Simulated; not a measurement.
# Geometry relaxation of Ti16Si (part 1 of 3)

- system: Ti16Si (slab, 17 atoms in the cell)
- method: DFT PBE, scalar-relativistic, plane waves, PAW, PAW set soft_1, no spin polarisation

The structure derives from an entry of the Crystallography Open Database. The input holds or restrains some coordinates.

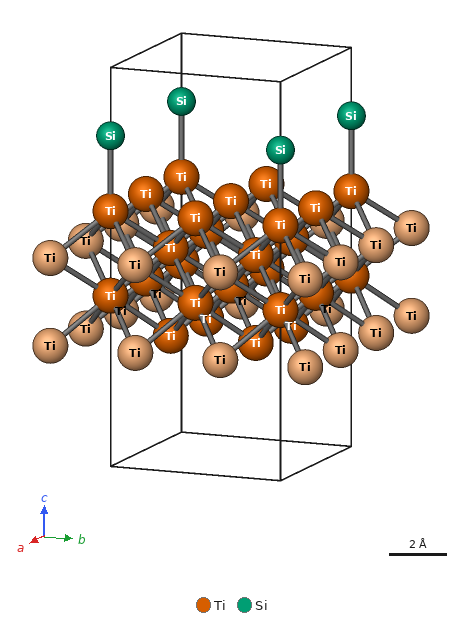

*The input geometry (ball-and-stick view of the cell of the calculation, with the vacuum cut short, seen slightly off an axis; neighbours outside the cell are drawn fainter).*

**Input file**
```yaml
crystal:
  lattice:
    - [6.5106718524, 0.0, 0.0]
    - [0.0, 6.5106718524, 0.0]
    - [0.0, 0.0, 20.1793683656]
  atoms:
    - { symbol: Ti, position: [0.25, 0.25, 0.1982222599] }
    - { symbol: Ti, position: [0.25, 0.75, 0.1982222599] }
    - { symbol: Ti, position: [0.75, 0.25, 0.1982222599] }
    - { symbol: Ti, position: [0.75, 0.75, 0.1982222599] }
    - { symbol: Ti, position: [0.0, 0.0, 0.2788822654] }
    - { symbol: Ti, position: [0.0, 0.5, 0.2788822654] }
    - { symbol: Ti, position: [0.5, 0.0, 0.2788822654] }
    - { symbol: Ti, position: [0.5, 0.5, 0.2788822654] }
    - { symbol: Ti, position: [0.25, 0.25, 0.3551865505] }
    - { symbol: Ti, position: [0.25, 0.75, 0.3551865505] }
    - { symbol: Ti, position: [0.75, 0.25, 0.3551865505] }
    - { symbol: Ti, position: [0.75, 0.75, 0.3551865505] }
    - { symbol: Ti, position: [0.0, 0.0, 0.4301110029] }
    - { symbol: Ti, position: [0.0, 0.5, 0.4301110029] }
    - { symbol: Ti, position: [0.5, 0.0, 0.4301110029] }
    - { symbol: Ti, position: [0.5, 0.5, 0.4301110029] }
    - { symbol: Si, position: [0.0, 0.0, 0.5649021396] }
basis:
  ecutwfc: 420
kpoints:
  mp_grid: { grid: [4, 4, 1] }
hamiltonian:
  xc: pbe
  pseudopotentials: { kind: paw, paw: { folder: soft_1 } }
scf:
  occupations: { method: gaussian, width: 0.1 }
output:
  forces: true
  eigenvalues: true
relax:
  adjacent_minimum: "off"
  f_tol: 0.025
  max_steps: 16
  constraints:
    - { sites: [0, 1, 2, 3, 4, 5, 6, 7, 8, 9, 10, 11, 12, 13, 14, 15] }
    - { sites: [16], fix: xy }
efield:
  axis: 3
  dipole_correction: true
  ramp_width: 0.04
```

Machine: 4 threads of Intel Xeon @ 2.50GHz (Skylake/Cascade Lake), 32 GiB of memory available, shared host.

Launched with:
```bash
dft run input.yaml --threads 4 --pin off --max-ram 12288MiB --backend cpu --events-out ev --progress --plain --runs-dir out
```

**What the program printed**
```
Engine: dft, x86_64-unknown-linux-gnu
Pseudopotentials: kind: paw
Pseudopotential: Ti, paw, valence charge 12, recommended cutoff 420 eV (normal), [file]
Pseudopotential: Si, paw, valence charge 4, recommended cutoff 420 eV (normal), [file]
Functional definition: PBE
  parameter kappa = 0.804
  parameter beta = 0.06672455060314922
  exchange = pbe_x(kappa = kappa, mu = beta*pi^2/3)
  correlation = pbe_c(beta = beta)
Crystal: 17 atoms, lattice volume = 855.380 Å³
Basis set: ecut = 420 eV, 16687 PW (Γ), exchange–correlation on 90×90×270 points (8 copies of the dense FFT grid, shifted against one another)
Bands: 118, of which v1, the nominal top of the filled ones, is band 98 counted from 1 (97 counted from 0)
Symmetry: 8 space group operations
Space group: P4mm (ITA 99), of the structure as read, at distance tolerance 9.5e-5 Å
k-points: 6 of 16
Non-local potential: Ti, projectors of the file, l = 0: 3, l = 1: 2, l = 2: 3, l = 3: 1
Non-local potential: Si, projectors of the file, l = 0: 2, l = 1: 2, l = 2: 1
PAW form: soft (Blöchl's): semilocal exchange-correlation on the pseudo side does not see the compensation charge
PAW one-centre angular grid: Ti, 590 points (default); XC on 64 Gauss nodes
PAW one-centre angular grid: Si, 110 points (default); XC on 64 Gauss nodes
Initial density: superposition of atomic densities (neutral atoms: chi_scale 0, normalization atom)
Initial wavefunctions: pseudopotential atomic-orbital guess
Functional: x = pbe(κ = 0.804, μ = 0.2195149727645171), c = pbe(β = 0.06672455060314922)
SCF iter   1: F=—  HF=-40646.299768 eV  |F-HF|=—  |Δ(HF+E_count)|=         —  Δρ=7.14e-2  dr2=3.69e2  ethr=3.10e-3  p=-0.000 e·Å  D=-2.46e-8 V/Å  ΔV_dip=0.00 eV  dr2_dipole=2.97e0  V_vac-E_F(+/−)=8.10/8.10 eV  ⟨swp⟩=9.2  Hψ=3222  notcnv=0
efield: sawtooth ramp at fractional position 0.8616 (placed from the atoms, in the widest stretch of the axis that holds none; the zero of the levels goes with the place), width 0.0400; the density the first Hamiltonian is built on has a dipole p = -0.000 e·Å; the dipole correction subtracts the counter field D = -2.46e-8 V/Å, which shifts the + side's vacuum level by +0.00 eV against the − side's; the planar-averaged density in the ramp window peaks in size at 9.8e-6 e/Å³
preconditioner: auto → LDOS  [metal: Δε(μ)=0.089 eV  Ē_g=2.973 eV  σ=0.100 eV  W_gap=0.47  n_scr=128 (ndim 8)  ℏωp=10.5 eV  f_vac=0.516  D(μ)=18.63/eV (n_scr^D=104)  β→1.0]
SCF iter   2: F=—  HF=-40882.779488 eV  |F-HF|=—  |Δ(HF+E_count)|=    2.36e2  Δρ=1.74e-1  dr2=1.23e4  ethr=3.10e-3  p=2.107 e·Å  D=4.46e-1 V/Å  ΔV_dip=-9.00 eV  dr2_dipole=1.04e4  V_vac-E_F(+/−)=-8.18/0.82 eV  ⟨swp⟩=29.8  Hψ=15981  notcnv=0  defer=51  recentre
SCF iter   3: F=—  HF=-40631.728468 eV  |F-HF|=—  |Δ(HF+E_count)|=    2.51e2  Δρ=3.89e-2  dr2=1.58e2  ethr=3.10e-3  p=0.054 e·Å  D=1.15e-2 V/Å  ΔV_dip=-0.23 eV  dr2_dipole=2.70e0  V_vac-E_F(+/−)=7.27/7.47 eV  ⟨swp⟩=18.7  Hψ=8212  notcnv=0  defer=29
SCF iter   4: F=—  HF=-40624.674687 eV  |F-HF|=—  |Δ(HF+E_count)|=    7.05e0  Δρ=2.88e-2  dr2=9.08e1  ethr=3.10e-3  p=-0.935 e·Å  D=-1.98e-1 V/Å  ΔV_dip=3.99 eV  dr2_dipole=2.19e0  V_vac-E_F(+/−)=10.12/6.17 eV  ⟨swp⟩=9.5  Hψ=1877  notcnv=0  defer=50
SCF iter   5: F=—  HF=-40621.147247 eV  |F-HF|=—  |Δ(HF+E_count)|=    3.53e0  Δρ=2.48e-2  dr2=2.97e1  ethr=3.10e-3  p=-1.797 e·Å  D=-3.80e-1 V/Å  ΔV_dip=7.67 eV  dr2_dipole=2.39e0  V_vac-E_F(+/−)=11.55/3.98 eV  ⟨swp⟩=9.5  Hψ=2010  notcnv=0  defer=42
SCF iter   6: F=—  HF=-40618.492742 eV  |F-HF|=—  |Δ(HF+E_count)|=    2.65e0  Δρ=1.05e-2  dr2=4.80e0  ethr=3.10e-3  p=-0.306 e·Å  D=-6.46e-2 V/Å  ΔV_dip=1.30 eV  dr2_dipole=1.94e0  V_vac-E_F(+/−)=5.43/4.13 eV  ⟨swp⟩=5.3  Hψ=1250  notcnv=0  defer=36
SCF iter   7: F=—  HF=-40619.289730 eV  |F-HF|=—  |Δ(HF+E_count)|=   7.97e-1  Δρ=1.24e-2  dr2=7.47e0  ethr=2.45e-3  p=0.917 e·Å  D=1.94e-1 V/Å  ΔV_dip=-3.91 eV  dr2_dipole=1.22e0  V_vac-E_F(+/−)=0.20/4.02 eV  ⟨swp⟩=6.2  Hψ=1326  notcnv=0  defer=32
SCF iter   8: F=—  HF=-40634.374514 eV  |F-HF|=—  |Δ(HF+E_count)|=    1.51e1  Δρ=3.02e-2  dr2=2.30e2  ethr=2.45e-3  p=2.188 e·Å  D=4.63e-1 V/Å  ΔV_dip=-9.34 eV  dr2_dipole=2.72e2  V_vac-E_F(+/−)=-5.57/3.57 eV  ⟨swp⟩=4.8  Hψ=1880  notcnv=0  defer=43  recentre
SCF iter   9: F=—  HF=-40623.976532 eV  |F-HF|=—  |Δ(HF+E_count)|=    1.04e1  Δρ=2.21e-2  dr2=5.26e1  ethr=2.45e-3  p=1.644 e·Å  D=3.48e-1 V/Å  ΔV_dip=-7.02 eV  dr2_dipole=4.15e1  V_vac-E_F(+/−)=-3.36/3.50 eV  ⟨swp⟩=4.8  Hψ=1100  notcnv=0  defer=21
SCF iter  10: F=—  HF=-40618.501940 eV  |F-HF|=—  |Δ(HF+E_count)|=    5.47e0  Δρ=5.60e-3  dr2=1.76e0  ethr=2.45e-3  p=0.036 e·Å  D=7.54e-3 V/Å  ΔV_dip=-0.15 eV  dr2_dipole=1.43e-1  V_vac-E_F(+/−)=3.20/3.29 eV  ⟨swp⟩=4.7  Hψ=1352  notcnv=1  defer=26
SCF iter  11: F=—  HF=-40618.458224 eV  |F-HF|=—  |Δ(HF+E_count)|=   4.37e-2  Δρ=4.21e-3  dr2=6.09e-1  ethr=8.98e-4  p=-0.726 e·Å  D=-1.53e-1 V/Å  ΔV_dip=3.10 eV  dr2_dipole=1.76e-1  V_vac-E_F(+/−)=6.28/3.18 eV  ⟨swp⟩=6.5  Hψ=1333  notcnv=0  defer=28
SCF iter  12: F=—  HF=-40618.431644 eV  |F-HF|=—  |Δ(HF+E_count)|=   2.66e-2  Δρ=2.55e-3  dr2=3.02e-1  ethr=3.11e-4  p=-0.660 e·Å  D=-1.40e-1 V/Å  ΔV_dip=2.82 eV  dr2_dipole=2.02e-2  V_vac-E_F(+/−)=6.23/3.43 eV  ⟨swp⟩=2.3  Hψ=840  notcnv=0  defer=26
SCF iter  13: F=—  HF=-40618.515855 eV  |F-HF|=—  |Δ(HF+E_count)|=   8.42e-2  Δρ=1.29e-3  dr2=3.99e-1  ethr=1.54e-4  p=-0.921 e·Å  D=-1.95e-1 V/Å  ΔV_dip=3.93 eV  dr2_dipole=3.75e-1  V_vac-E_F(+/−)=7.20/3.32 eV  ⟨swp⟩=2.0  Hψ=882  notcnv=0  defer=25  recentre
SCF iter  14: F=—  HF=-40618.617155 eV  |F-HF|=—  |Δ(HF+E_count)|=   1.01e-1  Δρ=1.07e-3  dr2=3.67e-1  ethr=1.54e-4  p=-1.116 e·Å  D=-2.36e-1 V/Å  ΔV_dip=4.77 eV  dr2_dipole=4.12e-1  V_vac-E_F(+/−)=8.00/3.31 eV  ⟨swp⟩=2.0  Hψ=866  notcnv=0  defer=25
SCF iter  15: F=—  HF=-40618.604857 eV  |F-HF|=—  |Δ(HF+E_count)|=   1.23e-2  Δρ=9.86e-4  dr2=3.51e-1  ethr=1.54e-4  p=-1.112 e·Å  D=-2.35e-1 V/Å  ΔV_dip=4.75 eV  dr2_dipole=4.07e-1  V_vac-E_F(+/−)=7.96/3.30 eV  ⟨swp⟩=1.0  Hψ=752  notcnv=0  defer=25
SCF iter  16: F=—  HF=-40618.577420 eV  |F-HF|=—  |Δ(HF+E_count)|=   2.74e-2  Δρ=1.06e-3  dr2=3.38e-1  ethr=1.54e-4  p=-1.063 e·Å  D=-2.25e-1 V/Å  ΔV_dip=4.54 eV  dr2_dipole=3.72e-1  V_vac-E_F(+/−)=7.76/3.30 eV  ⟨swp⟩=1.3  Hψ=686  notcnv=0  defer=25
SCF iter  17: F=—  HF=-40618.568316 eV  |F-HF|=—  |Δ(HF+E_count)|=   9.10e-3  Δρ=9.76e-4  dr2=3.24e-1  ethr=1.54e-4  p=-1.045 e·Å  D=-2.21e-1 V/Å  ΔV_dip=4.46 eV  dr2_dipole=3.49e-1  V_vac-E_F(+/−)=7.70/3.31 eV  ⟨swp⟩=1.7  Hψ=704  notcnv=0  defer=25
SCF iter  18: F=—  HF=-40618.538956 eV  |F-HF|=—  |Δ(HF+E_count)|=   2.94e-2  Δρ=1.59e-3  dr2=2.55e-1  ethr=1.54e-4  p=-0.985 e·Å  D=-2.08e-1 V/Å  ΔV_dip=4.21 eV  dr2_dipole=7.91e-2  V_vac-E_F(+/−)=7.47/3.34 eV  ⟨swp⟩=1.5  Hψ=692  notcnv=0  defer=25
SCF iter  19: F=—  HF=-40618.484432 eV  |F-HF|=—  |Δ(HF+E_count)|=   5.45e-2  Δρ=1.53e-3  dr2=1.80e-1  ethr=1.30e-4  p=-0.893 e·Å  D=-1.89e-1 V/Å  ΔV_dip=3.81 eV  dr2_dipole=6.33e-2  V_vac-E_F(+/−)=7.02/3.28 eV  ⟨swp⟩=2.0  Hψ=734  notcnv=0  defer=25
SCF iter  20: F=—  HF=-40618.388727 eV  |F-HF|=—  |Δ(HF+E_count)|=   9.57e-2  Δρ=9.96e-4  dr2=3.96e-2  ethr=9.16e-5  p=-0.584 e·Å  D=-1.24e-1 V/Å  ΔV_dip=2.49 eV  dr2_dipole=1.78e-2  V_vac-E_F(+/−)=5.60/3.14 eV  ⟨swp⟩=2.8  Hψ=968  notcnv=0  defer=25
SCF iter  21: F=—  HF=-40618.386229 eV  |F-HF|=—  |Δ(HF+E_count)|=   2.50e-3  Δρ=4.17e-4  dr2=3.03e-3  ethr=2.02e-5  p=-0.335 e·Å  D=-7.08e-2 V/Å  ΔV_dip=1.43 eV  dr2_dipole=1.62e-4  V_vac-E_F(+/−)=4.58/3.15 eV  ⟨swp⟩=3.3  Hψ=1005  notcnv=0  defer=25
SCF iter  22: F=—  HF=-40618.388415 eV  |F-HF|=—  |Δ(HF+E_count)|=   2.19e-3  Δρ=1.97e-4  dr2=6.37e-4  ethr=1.55e-6  p=-0.327 e·Å  D=-6.91e-2 V/Å  ΔV_dip=1.39 eV  dr2_dipole=1.04e-6  V_vac-E_F(+/−)=4.56/3.17 eV  ⟨swp⟩=3.2  Hψ=1004  notcnv=0  defer=25
SCF iter  23: F=—  HF=-40618.388691 eV  |F-HF|=—  |Δ(HF+E_count)|=   2.76e-4  Δρ=6.58e-5  dr2=1.10e-4  ethr=3.25e-7  p=-0.324 e·Å  D=-6.86e-2 V/Å  ΔV_dip=1.38 eV  dr2_dipole=5.02e-5  V_vac-E_F(+/−)=4.57/3.18 eV  ⟨swp⟩=3.0  Hψ=947  notcnv=0  defer=25
SCF iter  24: F=-40618.388702 eV  HF=-40618.388709 eV  |F-HF|=7.10e-6  |Δ(HF+E_count)|=   1.78e-5  Δρ=2.95e-5  dr2=1.48e-5  ethr=7.97e-9  p=-0.323 e·Å  D=-6.83e-2 V/Å  ΔV_dip=1.38 eV  dr2_dipole=1.71e-6  V_vac-E_F(+/−)=4.57/3.19 eV  ⟨swp⟩=30.2  Hψ=5822  notcnv=0
WARN: efield: at this solve's end the planar-averaged density reaches 1.29e-5 e/Å³ inside the ramp window [0.8120, 0.9511] (bound 1e-5 e/Å³); the window's nearer edge stands 4.99 Å from this solve's nearest atom along the axis. Its work functions, free energy, forces, stress, dipole, levels and responses can be off, and this figure does not tell by how much. A short vacuum, a low `basis.ecutwfc` or `basis.ecutrho_ratio` and negative occupations (`scf.occupations.method`) can put density there. See the manual's quickstart, § The vacuum guard
SCF 1 converged in 24 iterations: F = -40618.388702 eV  dr2 = 1.48e-5
  greatest PAW one-centre occupation: 0.999 electrons in one spin orbital (limit 2), on the Ti atom at site 1 (counted from 0), in its partial waves of l = 0
relax step   1: F+E_penalty+E_count = -40618.38870215 eV  Δ(F+E_penalty+E_count) = +0.000e0 eV  max|allowed force component| = 1.500e0 eV/Å  Δτ_max = 0.0000 Å  (24 SCF iters, dr2 threshold 1.56e-5 eV, accepted)
Initial density: handed on by an earlier stage of this run
Initial wavefunctions: those handed on with the density
iter 1 solved again at ethr=6.36e-4 eV; its pass at ethr=3.10e-3 eV (dr2=1.25e0 eV) is discarded
SCF iter   1: F=—  HF=-40618.682260 eV  |F-HF|=—  |Δ(HF+E_count)|=         —  Δρ=5.41e-3  dr2=1.35e0  ethr=6.36e-4  p=-0.323 e·Å  D=-6.83e-2 V/Å  ΔV_dip=1.38 eV  dr2_dipole=3.48e-1  V_vac-E_F(+/−)=4.58/3.20 eV  ⟨swp⟩=1.0  Hψ=1889  notcnv=0  defer=19
efield: sawtooth ramp at fractional position 0.8567 (placed anew in the vacuum of the place that an earlier solve handed on: the zero of the levels moves with the ramp), width 0.0400; the density the first Hamiltonian is built on has a dipole p = -0.323 e·Å; the dipole correction subtracts the counter field D = -6.83e-2 V/Å, which shifts the + side's vacuum level by +1.38 eV against the − side's; the planar-averaged density in the ramp window peaks in size at 9.4e-6 e/Å³
eigensolver tolerance schedule calibrated: the retry pair's looser diagonalisation under-reported the residual by θ = 0.08 (0.11/decade); ethr = c·dr2/N_el runs at the constant in force after the calibration composes with the one it found (an armed cap, an earlier calibration), c = 7.8e-2
preconditioner: auto → LDOS  [metal: Δε(μ)=0.008 eV  Ē_g=2.096 eV  σ=0.100 eV  W_gap=0.05  n_scr=128 (ndim 8)  ℏωp=10.5 eV  f_vac=0.536  D(μ)=33.48/eV (n_scr^D=268)  β→1.0]
SCF iter   2: F=—  HF=-40618.658660 eV  |F-HF|=—  |Δ(HF+E_count)|=   2.36e-2  Δρ=5.15e-3  dr2=1.06e0  ethr=5.36e-4  p=-0.349 e·Å  D=-7.39e-2 V/Å  ΔV_dip=1.49 eV  dr2_dipole=3.11e-1  V_vac-E_F(+/−)=4.67/3.18 eV  ⟨swp⟩=2.2  Hψ=977  notcnv=0  defer=19
SCF iter   3: F=—  HF=-40618.624812 eV  |F-HF|=—  |Δ(HF+E_count)|=   3.38e-2  Δρ=4.80e-4  dr2=4.75e-3  ethr=4.18e-4  p=-0.333 e·Å  D=-7.04e-2 V/Å  ΔV_dip=1.42 eV  dr2_dipole=1.89e-4  V_vac-E_F(+/−)=4.61/3.19 eV  ⟨swp⟩=1.3  Hψ=818  notcnv=0  defer=21
SCF iter   4: F=—  HF=-40618.625966 eV  |F-HF|=—  |Δ(HF+E_count)|=   1.15e-3  Δρ=4.52e-4  dr2=4.24e-3  ethr=1.88e-6  p=-0.330 e·Å  D=-6.98e-2 V/Å  ΔV_dip=1.41 eV  dr2_dipole=6.21e-5  V_vac-E_F(+/−)=4.60/3.19 eV  ⟨swp⟩=3.0  Hψ=1390  notcnv=0  defer=21
SCF iter   5: F=—  HF=-40618.625816 eV  |F-HF|=—  |Δ(HF+E_count)|=   1.49e-4  Δρ=1.42e-4  dr2=6.77e-4  ethr=1.68e-6  p=-0.328 e·Å  D=-6.94e-2 V/Å  ΔV_dip=1.40 eV  dr2_dipole=2.32e-4  V_vac-E_F(+/−)=4.59/3.19 eV  ⟨swp⟩=2.0  Hψ=847  notcnv=0  defer=21
SCF iter   6: F=—  HF=-40618.625835 eV  |F-HF|=—  |Δ(HF+E_count)|=   1.86e-5  Δρ=5.90e-5  dr2=1.86e-4  ethr=2.68e-7  p=-0.326 e·Å  D=-6.89e-2 V/Å  ΔV_dip=1.39 eV  dr2_dipole=6.87e-5  V_vac-E_F(+/−)=4.58/3.19 eV  ⟨swp⟩=2.0  Hψ=880  notcnv=0  defer=21
SCF iter   7: F=-40618.625818 eV  HF=-40618.625833 eV  |F-HF|=1.47e-5  |Δ(HF+E_count)|=   2.19e-6  Δρ=1.65e-5  dr2=1.16e-5  ethr=3.96e-8  p=-0.325 e·Å  D=-6.87e-2 V/Å  ΔV_dip=1.39 eV  dr2_dipole=5.76e-6  V_vac-E_F(+/−)=4.58/3.19 eV  ⟨swp⟩=13.2  Hψ=2858  notcnv=0
SCF 2 converged in 7 iterations: F = -40618.625818 eV  dr2 = 1.16e-5
  greatest PAW one-centre occupation: 0.999 electrons in one spin orbital (limit 2), on the Ti atom at site 3 (counted from 0), in its partial waves of l = 0
```

Cost: the PBE relaxation behind this (17 atoms in its input) took 1.7 min on 4 threads of Intel Xeon Platinum 8259CL (Skylake/Cascade Lake). The machine was shared, and the program was a development build.
